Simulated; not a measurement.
# Single-point calculation, with input and output: WS2

- system: WS2 (3 atoms in the cell)
- method: DFT LDA, scalar-relativistic, plane waves, PAW, no spin polarisation

The structure was made by swapping elements on the sites of another compound; it need not be a known phase. It belongs to a series of runs on one base structure; here: band edges sought over the zone.

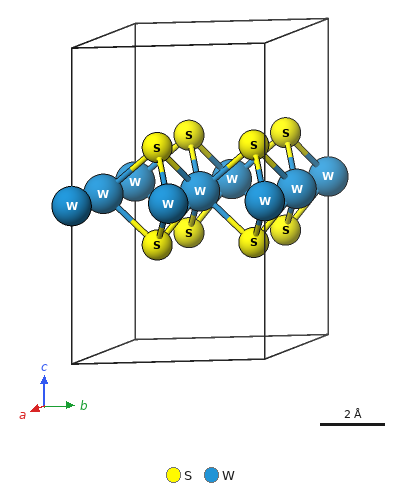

*The structure (ball-and-stick view of the 2 × 2 repeat of the cell, with the vacuum cut short, seen slightly off an axis).*

Near neighbours in the crystal (not all of them lie inside the picture): S has 3 W at 2.39 Å; W has 6 S at 2.39 Å.

Input:
```yaml
crystal:
  lattice:
    - [3.1253848308, 0.0, 0.0]
    - [-1.5626924154, 2.7066626601, 0.0]
    - [0.0, 0.0, 15.8021565044]
  atoms:
    - { symbol: S, position: [0.3333333333, 0.6666666667, 0.9012597146] }
    - { symbol: S, position: [0.3333333333, 0.6666666667, 0.0987402854] }
    - { symbol: W, position: [0.0, 0.0, 0.0] }
basis:
  ecutwfc: 420
kpoints:
  mp_grid: { grid: [12, 12, 2] }
  band_path: { path: [VBM, CBM], npoints: 2 }
hamiltonian:
  xc: lda
scf:
  occupations: { method: gaussian, width: 0.02 }
output:
  forces: true
  stress: true
  eigenvalues: true
checkpoint:
  read: start.run
  write: ck
  compress: false
  write_wavefunctions: false
  write_every: 100000
```

Machine: 1 thread of Intel Xeon @ 2.50GHz (Skylake/Cascade Lake), 189 GiB of memory available, shared host.

Launch command:
```bash
dft run input.yaml --threads 1 --pin off --max-ram 2560MiB --backend cpu --events-out ev --progress --plain --runs-dir out
```

The program's output:
```
Engine: dft, x86_64-unknown-linux-gnu
Pseudopotentials: kind: paw
Pseudopotential: S, paw, valence charge 6, recommended cutoff 420 eV (normal), S.paw
Pseudopotential: W, paw, valence charge 14, recommended cutoff 420 eV (normal), W.paw
Functional definition: SPW92
  exchange = slater_x
  correlation = pw_c
Crystal: 3 atoms, lattice volume = 133.676 Å³
Basis set: ecut = 420 eV, 2585 PW (Γ)
Bands: 17, of which v1, the nominal top of the filled ones, is band 13 counted from 1 (12 counted from 0)
Symmetry: 12 space group operations
Space group: P-6m2 (ITA 187), of the structure as read, at distance tolerance 5.1e-5 Å
k-points: 38 of 288 (time reversal used)
Non-local potential: S, projectors of the file, l = 0: 2, l = 1: 2, l = 2: 2
Non-local potential: W, projectors of the file, l = 0: 3, l = 1: 2, l = 2: 2, l = 3: 1
PAW form: soft (Blöchl's): semilocal exchange-correlation on the pseudo side does not see the compensation charge
PAW frozen core: S, regenerated for the run's functional, and the local potential with it (the file was generated under x = pbe(κ = 0.804, μ = 0.2195149727645171), c = pbe(β = 0.06672455060314922))
PAW frozen core: W, regenerated for the run's functional, and the local potential with it (the file was generated under x = pbe(κ = 0.804, μ = 0.2195149727645171), c = pbe(β = 0.06672455060314922))
PAW one-centre angular grid: S, 110 points (default); XC on 64 Gauss nodes
PAW one-centre angular grid: W, 590 points (default); XC on 64 Gauss nodes
Initial density: read from a saved state, or passed on in memory by an earlier SCF of this step, an earlier step, the calling program or the single point that the run made first
Initial wavefunctions: pseudopotential atomic-orbital guess
Functional: x = slater, c = lda
iter 1 solved again at ethr=5.49e-7 eV; its pass at ethr=3.10e-3 eV (dr2=1.43e-4 eV) is discarded
SCF iter   1: F=—  HF=-11871.583324 eV  |F-HF|=—  |Δ(HF+E_count)|=         —  Δρ=9.37e-7  dr2=6.24e-10  ethr=5.49e-7  ⟨swp⟩=4.1  Hψ=6876  notcnv=0
eigensolver tolerance schedule: the retry pair's looser diagonalisation over-reported the residual by 228775.38 of it (diagonalisation noise at an unbounded share of the residual, at the tolerance the schedule requests for it); recorded, not acted on — ethr = c·dr2/N_el stays at c = 1.0e-1
preconditioner: auto → none  [insulator: Δε(μ)=1.986 eV  Ē_g=8.906 eV  σ=0.020 eV  W_gap=1.00  n_scr=10 (ndim 8)  ℏωp=13.6 eV  f_vac=0.583  D(μ)=0.00/eV (n_scr^D=0)  ε∞_Penn≈3.3]
SCF iter   2: F=—  HF=-11871.583324 eV  |F-HF|=—  |Δ(HF+E_count)|=   2.77e-7  Δρ=5.57e-7  dr2=9.16e-10  ethr=2.40e-12  ⟨swp⟩=10.0  Hψ=4085  notcnv=0
SCF iter   3: F=-11871.583324 eV  HF=-11871.583324 eV  |F-HF|=1.66e-10  |Δ(HF+E_count)|=  1.58e-10  Δρ=4.06e-7  dr2=2.04e-10  ethr=2.40e-12  ⟨swp⟩=1.2  Hψ=1706  notcnv=0
SCF 1 converged in 3 iterations: F = -11871.583324 eV  dr2 = 2.04e-10
  greatest PAW one-centre occupation: 1.000 electrons in one spin orbital (limit 2), on the W atom at site 2 (counted from 0), in its partial waves of l = 0
NSCF: frozen V_eff on 7 k-points
NSCF: frozen V_eff on 7 k-points
NSCF: frozen V_eff on 4 k-points
NSCF: frozen V_eff on 4 k-points
NSCF: frozen V_eff on 4 k-points
NSCF: frozen V_eff on 1 k-points
NSCF: frozen V_eff on 1 k-points
NSCF: frozen V_eff on 1 k-points
NSCF: frozen V_eff on 3 k-points
SCF converged after 3 iterations
Free energy (F): -11871.583324 eV
Harris-Foulkes:  -11871.583324 eV  (|F-HF|=1.66e-10)
Internal energy: -11871.583324 eV  (E = F + TS)
E sigma→0 (E₀):  -11871.583324 eV
Fermi energy:    1.710269 eV
--- Per-component energies (eV) ---
  E_band       = -455.122936
  E_kinetic    = 669.996912
  E_local      = -11511.714744  (includes V_loc(G=0)·N_el)
  E_nonlocal   = 65.257880
  E_hartree    = 5439.889593
  E_xc         = -459.457397
  E_vxc        = -416.841565  (∫ρ·V_xc dr)
  E_paw        = -9447.480668  (= ΣΔE_a)
  E_vpaw       = -141.601182  (= ΣTr[D̂ρ^β])
  E_aug_tail   = -0.000066  (compensation charges beyond the density's cutoff)
  E_ewald      = 3371.335617
  E_core_change = 0.589548  (= ΣΔE_core)
  E_smearing   = -0.000000  (= −TS)
  E_closure    = 0.000000  (closes the sum)
  Σ components = -11871.583324   (vs F -11871.583324, Δ=0.00e0)
--- Forces (eV/Å), atoms counted from 1 ---
  atom   1  S      0.00000000    -0.00000000    -0.00407720
  atom   2  S      0.00000000    -0.00000000     0.00407720
  atom   3  W      0.00000000     0.00000000     0.00000000
  max |Σ_I F_I| component: 2.31e-17 eV/Å
--- Stress (GPa, compression-positive) ---
        0.005014       0.000000       0.000000
        0.000000       0.005014       0.000000
        0.000000       0.000000       0.016077
  P = ⅓ Tr σ = 0.0087 GPa (0.087 kbar)
--- Band table (eV; the first three rows and the last of 38) ---
  k-point 0: bands = ["-73.0867", "-37.4159", "-37.1938", "-37.1938", "-14.2195", "-12.4722", "-5.8256", "-2.1550", "-2.1550", "-1.4830", "-0.8411", "-0.8411", "0.5622", "3.7709", "3.7709", "3.9657", "3.9657"]
  k-point 1: bands = ["-73.0867", "-37.4159", "-37.1938", "-37.1938", "-14.2195", "-12.4722", "-5.8256", "-2.1550", "-2.1550", "-1.4830", "-0.8411", "-0.8411", "0.5622", "3.7710", "3.7710", "3.9657", "3.9657"]
  k-point 2: bands = ["-73.0852", "-37.4107", "-37.2221", "-37.2003", "-14.0948", "-12.4276", "-5.6791", "-2.4627", "-2.0308", "-1.8850", "-1.0344", "-0.6453", "0.5200", "3.6285", "3.6531", "3.8504", "3.9997"]
  k-point 37: bands = ["-73.0618", "-37.5001", "-37.4593", "-37.3287", "-11.5195", "-11.4860", "-5.2872", "-4.7925", "-3.9016", "-3.1454", "-2.5853", "-1.6605", "0.7172", "2.7033", "4.0143", "4.9577", "6.6062"]
```

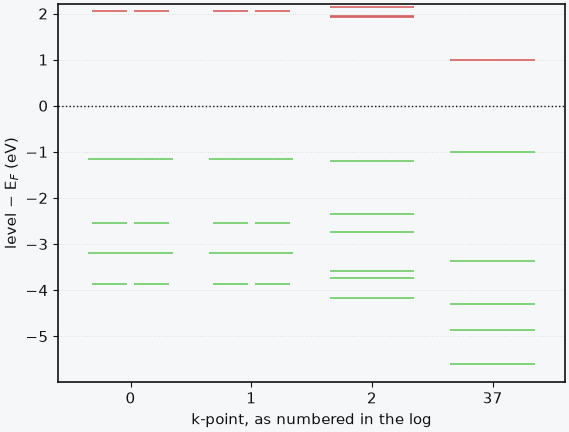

*Kohn–Sham levels near the Fermi level (dotted) at the few k-points that the log prints; levels within 0.02 eV of each other stand side by side.*

Among these points the highest filled and lowest empty levels are 1.99 eV apart, which is the gap on the mesh.

Results in brief:

```csv
quantity,value
outcome,converged
space group (tolerance 0.01 Å),P-6m2 (187)
electrons treated,26
free energy,−11871.5833 eV
Fermi energy,1.710 eV
gap on the k-point mesh,1.99 eV
gap on the band path,1.99 eV
pressure,0.01 GPa
largest force (length of the vector),0.004 eV/Å
wall time,23 s
peak memory,0.38 GiB
```

Spin–orbit coupling is left out, which matters for W.
